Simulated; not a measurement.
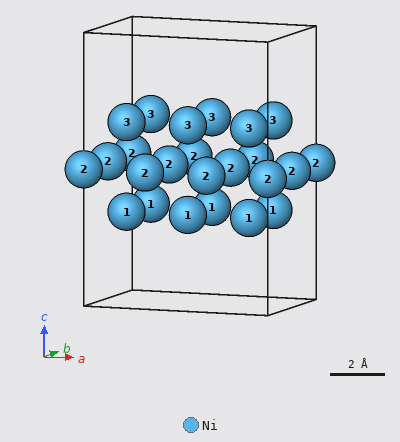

Fig. 1: The structure (spheres-only view of the 3 × 2 repeat of the cell, with the vacuum cut short, seen slightly off an axis; atoms are numbered from 1 in the order of the input).

## Single-point calculation, with input and output: Ni (part 1 of 3)

System: Ni (slab, 3 atoms in the cell).
Method: DFT, r2SCAN, plane waves, PAW, PAW set soft_1, spin-polarised.

The structure derives from an entry of the Crystallography Open Database. Figures and captions count atoms from 1; the log counts them from 0 in places.

### What the program printed
```
Engine: dft, aarch64-unknown-linux-gnu
Pseudopotentials: kind: paw
Pseudopotential: Ni, paw, valence charge 18, recommended cutoff 500 eV (meta_gga), [file]
Functional definition: r2SCAN
  parameter k0 = 0.174
  parameter k1 = 0.065
  parameter a1 = 4.9479
  exchange = r2scan_x(k0 = k0, k1 = k1, a1 = a1)
  correlation = r2scan_c
Crystal: 3 atoms, lattice volume = 108.465 Å³
Basis set: ecut = 500 eV, 2803 PW (Γ), exchange–correlation on 80×80×512 points (64 copies of the dense FFT grid, shifted against one another)
Bands: 34, of which v1, the nominal top of the filled ones, is band 27 counted from 1 (26 counted from 0)
Symmetry: 8 space group operations
k-points: 21 of 121
Non-local potential: Ni, projectors of the file, l = 0: 3, l = 1: 2, l = 2: 3, l = 3: 1
PAW form: soft (Blöchl's): semilocal exchange-correlation on the pseudo side does not see the compensation charge
PAW frozen core: Ni, regenerated for the run's functional (the file was generated under x = pbe(κ = 0.804, μ = 0.2195149727645171), c = pbe(β = 0.06672455060314922))
PAW one-centre angular grid: Ni, 590 points (default); XC on 160 Gauss nodes
Initial density: superposition of atomic densities (neutral atoms: chi_scale 0, normalization atom)
Starting moments: Σ|m| = 2.25 μB on 3 of 3 sites
Initial wavefunctions: pseudopotential atomic-orbital guess
Functional: x = r2scan, c = r2scan; τ floored in thin density (d = 2e-4 eV/Å³)
```

Run time: the run behind this (3 atoms in its input) needed 28 s of wall time on 8 threads of Arm Neoverse N1, with a peak memory of 0.72 GiB. The command was `dft run input.yaml --threads 8 --pin off --max-ram 22528MiB --backend cpu --events-out ev --progress --plain --runs-dir out`. The host was shared, and the program was a development build.
